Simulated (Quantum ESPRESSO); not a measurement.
Sc: band-structure run (part 1 of 2)

Sc (P6₃/mmc, 2 atoms in the cell), computed with Kohn-Sham DFT of a periodic cell, PBE, PseudoDojo 0.4.1 SR PBE standard, no spin polarisation (Quantum ESPRESSO 7.5).

The structure derives from an entry of the Crystallography Open Database.

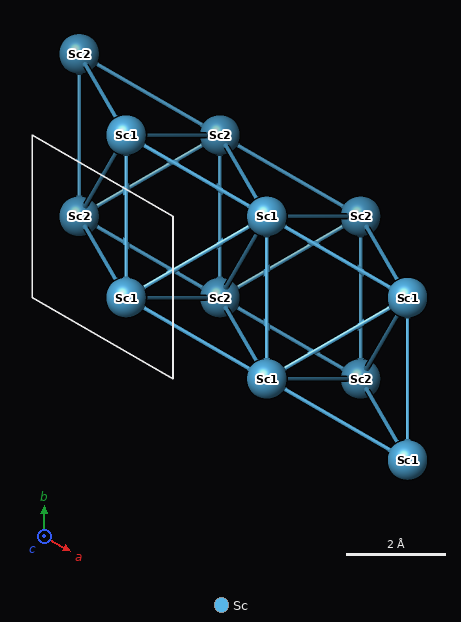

Figure 1. The input geometry (ball-and-stick view of the cell of the calculation, repeated 3 × 2 × 1, along the c axis; atoms are numbered from 1 in the order of the input). An atom can appear more than once, as a periodic image. Near neighbours in the periodic cell (some may lie outside the picture): Sc has 12 Sc at 3.26 to 3.31 Å.

**Summary**

```csv
quantity,value
outcome,converged
space group (tolerance 0.01 Å),P6₃/mmc (194)
electrons treated,22
free energy,−2633.7742 eV
Fermi energy,9.086 eV
gap on the k-point mesh,none (metallic)
pressure,−0.67 GPa
largest force (length of the vector),under 0.001 eV/Å
hardware,"1 thread of Arm Neoverse V2, 24 GiB of memory available, shared host"
wall time,2.4 min
peak memory,0.1 GiB
```

Further notes kept with the run: eigenvalues not converged.

**The input**
```
&CONTROL
  calculation = 'scf'
  prefix = 'pwscf'
  outdir = './tmp'
  pseudo_dir = './pseudo'
  tprnfor = .true.
  tstress = .true.
  disk_io = 'low'
/
&SYSTEM
  ibrav = 0
  celldm(1) = 8
  nat = 2
  ntyp = 1
  ecutwfc = 78
  nbnd = 18
  occupations = 'smearing'
  smearing = 'fd'
  degauss = 0.00367493
/
&ELECTRONS
  conv_thr = 4d-10
  electron_maxstep = 120
  mixing_beta = 0.5
/
ATOMIC_SPECIES
Sc    44.9559 Sc.upf
CELL_PARAMETERS alat
  0.7816379682983   0.0000000000000   0.0000000000000
 -0.3908189841492   0.6769183371034   0.0000000000000
  0.0000000000000   0.0000000000000   1.2456365966236
ATOMIC_POSITIONS crystal
Sc     0.6666666667    0.3333333333    0.7500000000
Sc     0.3333333333    0.6666666667    0.2500000000
K_POINTS automatic
9 9 5 0 0 0
```

**File pp_density.in**
```
&INPUTPP
  prefix = 'pwscf'
  outdir = './tmp'
  filplot = 'density.dat'
  plot_num = 0
/
&PLOT
  nfile = 1
  filepp(1) = 'density.dat'
  iflag = 3
  output_format = 6
  fileout = 'density.cube'
/
```

**File pp_potential.in**
```
&INPUTPP
  prefix = 'pwscf'
  outdir = './tmp'
  filplot = 'potential.dat'
  plot_num = 11
/
&PLOT
  nfile = 1
  filepp(1) = 'potential.dat'
  iflag = 3
  output_format = 6
  fileout = 'potential.cube'
/
```

**File pp_elf.in**
```
&INPUTPP
  prefix = 'pwscf'
  outdir = './tmp'
  filplot = 'elf.dat'
  plot_num = 8
/
&PLOT
  nfile = 1
  filepp(1) = 'elf.dat'
  iflag = 3
  output_format = 6
  fileout = 'elf.cube'
/
```

**File bands.in**
```
&CONTROL
  calculation = 'bands'
  prefix = 'pwscf'
  outdir = './tmp'
  pseudo_dir = './pseudo'
  disk_io = 'low'
  verbosity = 'high'
/
&SYSTEM
  ibrav = 0
  celldm(1) = 8
  nat = 2
  ntyp = 1
  ecutwfc = 78
  nbnd = 18
  occupations = 'smearing'
  smearing = 'fd'
  degauss = 0.00367493
/
&ELECTRONS
  conv_thr = 1d-08
  electron_maxstep = 120
  mixing_beta = 0.5
  diago_full_acc = .true.
  startingwfc = 'random'
/
ATOMIC_SPECIES
Sc    44.9559 Sc.upf
CELL_PARAMETERS alat
  0.7816379682983   0.0000000000000   0.0000000000000
 -0.3908189841492   0.6769183371034   0.0000000000000
  0.0000000000000   0.0000000000000   1.2456365966236
ATOMIC_POSITIONS crystal
Sc     0.6666666667    0.3333333333    0.7500000000
Sc     0.3333333333    0.6666666667    0.2500000000
K_POINTS crystal
60
 0.0000000000  0.0000000000  0.0000000000 1
 0.0714285714  0.0000000000  0.0000000000 1
 0.1428571429  0.0000000000  0.0000000000 1
 0.2142857143  0.0000000000  0.0000000000 1
 0.2857142857  0.0000000000  0.0000000000 1
 0.3571428571  0.0000000000  0.0000000000 1
 0.4285714286  0.0000000000  0.0000000000 1
 0.5000000000  0.0000000000  0.0000000000 1
 0.4583333333  0.0833333333  0.0000000000 1
 0.4166666667  0.1666666667  0.0000000000 1
 0.3750000000  0.2500000000  0.0000000000 1
 0.3333333333  0.3333333333  0.0000000000 1
 0.2962962963  0.2962962963  0.0000000000 1
 0.2592592593  0.2592592593  0.0000000000 1
 0.2222222222  0.2222222222  0.0000000000 1
 0.1851851852  0.1851851852  0.0000000000 1
 0.1481481481  0.1481481481  0.0000000000 1
 0.1111111111  0.1111111111  0.0000000000 1
 0.0740740741  0.0740740741  0.0000000000 1
 0.0370370370  0.0370370370  0.0000000000 1
 0.0000000000  0.0000000000  0.0000000000 1
 0.0000000000  0.0000000000  0.1250000000 1
 0.0000000000  0.0000000000  0.2500000000 1
 0.0000000000  0.0000000000  0.3750000000 1
 0.0000000000  0.0000000000  0.5000000000 1
 0.0625000000  0.0000000000  0.5000000000 1
 0.1250000000  0.0000000000  0.5000000000 1
 0.1875000000  0.0000000000  0.5000000000 1
 0.2500000000  0.0000000000  0.5000000000 1
 0.3125000000  0.0000000000  0.5000000000 1
 0.3750000000  0.0000000000  0.5000000000 1
 0.4375000000  0.0000000000  0.5000000000 1
 0.5000000000  0.0000000000  0.5000000000 1
 0.4666666667  0.0666666667  0.5000000000 1
 0.4333333333  0.1333333333  0.5000000000 1
 0.4000000000  0.2000000000  0.5000000000 1
 0.3666666667  0.2666666667  0.5000000000 1
 0.3333333333  0.3333333333  0.5000000000 1
 0.3030303030  0.3030303030  0.5000000000 1
 0.2727272727  0.2727272727  0.5000000000 1
 0.2424242424  0.2424242424  0.5000000000 1
 0.2121212121  0.2121212121  0.5000000000 1
 0.1818181818  0.1818181818  0.5000000000 1
 0.1515151515  0.1515151515  0.5000000000 1
 0.1212121212  0.1212121212  0.5000000000 1
 0.0909090909  0.0909090909  0.5000000000 1
 0.0606060606  0.0606060606  0.5000000000 1
 0.0303030303  0.0303030303  0.5000000000 1
 0.0000000000  0.0000000000  0.5000000000 1
 0.5000000000  0.0000000000  0.5000000000 1
 0.5000000000  0.0000000000  0.4000000000 1
 0.5000000000  0.0000000000  0.3000000000 1
 0.5000000000  0.0000000000  0.2000000000 1
 0.5000000000  0.0000000000  0.1000000000 1
 0.5000000000  0.0000000000  0.0000000000 1
 0.3333333333  0.3333333333  0.0000000000 1
 0.3333333333  0.3333333333  0.1250000000 1
 0.3333333333  0.3333333333  0.2500000000 1
 0.3333333333  0.3333333333  0.3750000000 1
 0.3333333333  0.3333333333  0.5000000000 1
```

Command:
```bash
OMP_NUM_THREADS=1 pw.x -in pw.in > pw.out
OMP_NUM_THREADS=1 pp.x -in pp_density.in > pp_density.out
OMP_NUM_THREADS=1 pp.x -in pp_potential.in > pp_potential.out
OMP_NUM_THREADS=1 pp.x -in pp_elf.in > pp_elf.out
OMP_NUM_THREADS=1 pw.x -in bands.in > bands.out
```

**Log**
```
This program is part of the open-source Quantum ESPRESSO suite
     for quantum simulation of materials; please cite
         "P. Giannozzi et al., J. Phys.:Condens. Matter 21 395502 (2009);
         "P. Giannozzi et al., J. Phys.:Condens. Matter 29 465901 (2017);
         "P. Giannozzi et al., J. Chem. Phys. 152 154105 (2020);
          URL
     in publications or presentations arising from this work. More details at

     Message from routine setup:
     using ibrav=0 with symmetry is DISCOURAGED, use correct ibrav instead

     G-vector sticks info
     --------------------
     sticks:   dense  smooth     PW     G-vecs:    dense   smooth      PW
     Sum         847     847    253                31479    31479    4987

     Using Slab Decomposition

     bravais-lattice index     =            0
     lattice parameter (alat)  =       8.0000  a.u.
     unit-cell volume          =     337.4452 (a.u.)^3
     number of atoms/cell      =            2
     number of atomic types    =            1
     number of electrons       =        22.00
     number of Kohn-Sham states=           18
     kinetic-energy cutoff     =      78.0000  Ry
     charge density cutoff     =     312.0000  Ry
     scf convergence threshold =      4.0E-10
     mixing beta               =       0.5000
     number of iterations used =            8  plain     mixing
     Exchange-correlation= PBE
                           (   1   4   3   4   0   0   0)

     celldm(1)=   8.000000  celldm(2)=   0.000000  celldm(3)=   0.000000
     celldm(4)=   0.000000  celldm(5)=   0.000000  celldm(6)=   0.000000

     crystal axes: (cart. coord. in units of alat)
               a(1) = (   0.781638   0.000000   0.000000 )
               a(2) = (  -0.390819   0.676918   0.000000 )
               a(3) = (   0.000000   0.000000   1.245637 )

     reciprocal axes: (cart. coord. in units 2 pi/alat)
               b(1) = (  1.279365  0.738642 -0.000000 )
               b(2) = (  0.000000  1.477283  0.000000 )
               b(3) = (  0.000000 -0.000000  0.802802 )

     PseudoPot. # 1 for Sc read from file:
     Sc.upf
     Pseudo is Norm-conserving + core correction, Zval = 11.0
     Generated using ONCVPSP code by D. R. Hamann
     Using radial grid of 1662 points,  6 beta functions with:
                l(1) =   0
                l(2) =   0
                l(3) =   1
                l(4) =   1
                l(5) =   2
                l(6) =   2

     atomic species   valence    mass     pseudopotential
     Sc               11.00    44.95590     Sc( 1.00)

     24 Sym. Ops., with inversion, found (12 have fractional translation)

   Cartesian axes

     site n.     atom                  positions (alat units)
         1        Sc     tau(   1) = (   0.3908190   0.2256394   0.9342274  )
         2        Sc     tau(   2) = (  -0.0000000   0.4512789   0.3114091  )

     number of k points=    36  Fermi-Dirac smearing, width (Ry)=  0.0037
                       cart. coord. in units 2pi/alat
        k(    1) = (   0.0000000   0.0000000   0.0000000), wk =   0.0049383
        k(    2) = (   0.0000000   0.0000000   0.1605605), wk =   0.0098765
        k(    3) = (   0.0000000   0.0000000   0.3211209), wk =   0.0098765
        k(    4) = (   0.0000000   0.1641426   0.0000000), wk =   0.0296296
        k(    5) = (   0.0000000   0.1641426   0.1605605), wk =   0.0592593
        k(    6) = (   0.0000000   0.1641426   0.3211209), wk =   0.0592593
        k(    7) = (   0.0000000   0.3282851   0.0000000), wk =   0.0296296
        k(    8) = (   0.0000000   0.3282851   0.1605605), wk =   0.0592593
        k(    9) = (   0.0000000   0.3282851   0.3211209), wk =   0.0592593
        k(   10) = (   0.0000000   0.4924277   0.0000000), wk =   0.0296296
        k(   11) = (   0.0000000   0.4924277   0.1605605), wk =   0.0592593
        k(   12) = (   0.0000000   0.4924277   0.3211209), wk =   0.0592593
        k(   13) = (   0.0000000   0.6565703   0.0000000), wk =   0.0296296
        k(   14) = (   0.0000000   0.6565703   0.1605605), wk =   0.0592593
        k(   15) = (   0.0000000   0.6565703   0.3211209), wk =   0.0592593
        k(   16) = (   0.1421516   0.2462138   0.0000000), wk =   0.0296296
        k(   17) = (   0.1421516   0.2462138   0.1605605), wk =   0.0592593
        k(   18) = (   0.1421516   0.2462138   0.3211209), wk =   0.0592593
        k(   19) = (   0.1421516   0.4103564   0.0000000), wk =   0.0592593
        k(   20) = (   0.1421516   0.4103564   0.1605605), wk =   0.1185185
        k(   21) = (   0.1421516   0.4103564   0.3211209), wk =   0.1185185
        k(   22) = (   0.1421516   0.5744990   0.0000000), wk =   0.0592593
        k(   23) = (   0.1421516   0.5744990   0.1605605), wk =   0.1185185
        k(   24) = (   0.1421516   0.5744990   0.3211209), wk =   0.1185185
        k(   25) = (   0.1421516   0.7386415   0.0000000), wk =   0.0296296
        k(   26) = (   0.1421516   0.7386415   0.1605605), wk =   0.0592593
        k(   27) = (   0.1421516   0.7386415   0.3211209), wk =   0.0592593
        k(   28) = (   0.2843033   0.4924277   0.0000000), wk =   0.0296296
        k(   29) = (   0.2843033   0.4924277   0.1605605), wk =   0.0592593
        k(   30) = (   0.2843033   0.4924277   0.3211209), wk =   0.0592593
        k(   31) = (   0.2843033   0.6565703   0.0000000), wk =   0.0592593
        k(   32) = (   0.2843033   0.6565703   0.1605605), wk =   0.1185185
        k(   33) = (   0.2843033   0.6565703   0.3211209), wk =   0.1185185
        k(   34) = (   0.4264549   0.7386415   0.0000000), wk =   0.0098765
        k(   35) = (   0.4264549   0.7386415   0.1605605), wk =   0.0197531
        k(   36) = (   0.4264549   0.7386415   0.3211209), wk =   0.0197531

     Dense  grid:    31479 G-vectors     FFT dimensions: (  36,  36,  60)

     Initial potential from superposition of free atoms

     starting charge      21.9947, renormalised to      22.0000
     Starting wfcs are   20 randomized atomic wfcs

     Self-consistent Calculation

     iteration #  1     ecut=    78.00 Ry     beta= 0.50
     Davidson diagonalization with overlap
     ethr =  1.00E-02,  avg # of iterations =  3.1

     Threshold (ethr) on eigenvalues was too large:
     Diagonalizing with lowered threshold

     Davidson diagonalization with overlap
     ethr =  3.40E-05,  avg # of iterations =  5.5

     total energy              =    -193.57429779 Ry
     estimated scf accuracy    <       0.02453909 Ry

     iteration #  2     ecut=    78.00 Ry     beta= 0.50
     Davidson diagonalization with overlap
     ethr =  1.12E-04,  avg # of iterations =  1.9

     total energy              =    -193.57856655 Ry
     estimated scf accuracy    <       0.00104785 Ry

     iteration #  3     ecut=    78.00 Ry     beta= 0.50
     Davidson diagonalization with overlap
     ethr =  4.76E-06,  avg # of iterations =  4.6

     total energy              =    -193.57877528 Ry
     estimated scf accuracy    <       0.00027520 Ry

     iteration #  4     ecut=    78.00 Ry     beta= 0.50
     Davidson diagonalization with overlap
     ethr =  1.25E-06,  avg # of iterations =  3.6

     total energy              =    -193.57877934 Ry
     estimated scf accuracy    <       0.00014071 Ry

     iteration #  5     ecut=    78.00 Ry     beta= 0.50
     Davidson diagonalization with overlap
     ethr =  6.40E-07,  avg # of iterations =  3.0

     total energy              =    -193.57882487 Ry
     estimated scf accuracy    <       0.00003077 Ry

     iteration #  6     ecut=    78.00 Ry     beta= 0.50
     Davidson diagonalization with overlap
     ethr =  1.40E-07,  avg # of iterations =  2.0

     total energy              =    -193.57882993 Ry
     estimated scf accuracy    <       0.00000039 Ry

     iteration #  7     ecut=    78.00 Ry     beta= 0.50
     Davidson diagonalization with overlap
     ethr =  1.77E-09,  avg # of iterations =  5.3

     total energy              =    -193.57883035 Ry
     estimated scf accuracy    <       0.00000001 Ry

     iteration #  8     ecut=    78.00 Ry     beta= 0.50
     Davidson diagonalization with overlap
     ethr =  4.63E-11,  avg # of iterations =  4.4

     total energy              =    -193.57883032 Ry
     estimated scf accuracy    <       0.00000009 Ry

     iteration #  9     ecut=    78.00 Ry     beta= 0.50
     Davidson diagonalization with overlap
     ethr =  4.63E-11,  avg # of iterations =  3.9

     total energy              =    -193.57883032 Ry
     estimated scf accuracy    <          9.6E-09 Ry

     iteration # 10     ecut=    78.00 Ry     beta= 0.50
     Davidson diagonalization with overlap
     ethr =  4.35E-11,  avg # of iterations =  1.9

     total energy              =    -193.57883032 Ry
     estimated scf accuracy    <          2.2E-09 Ry

     iteration # 11     ecut=    78.00 Ry     beta= 0.50
     Davidson diagonalization with overlap
     ethr =  9.89E-12,  avg # of iterations =  3.7

     End of self-consistent calculation

          k = 0.0000 0.0000 0.0000 (  3959 PWs)   bands (ev):

   -40.3821 -40.3212 -19.1831 -18.8609 -18.8609 -18.8045 -18.8045 -18.7884
     3.9861   7.4299   9.5006  10.6801  10.6801  10.7932  11.0873  11.0873
    11.4493  11.4493
```
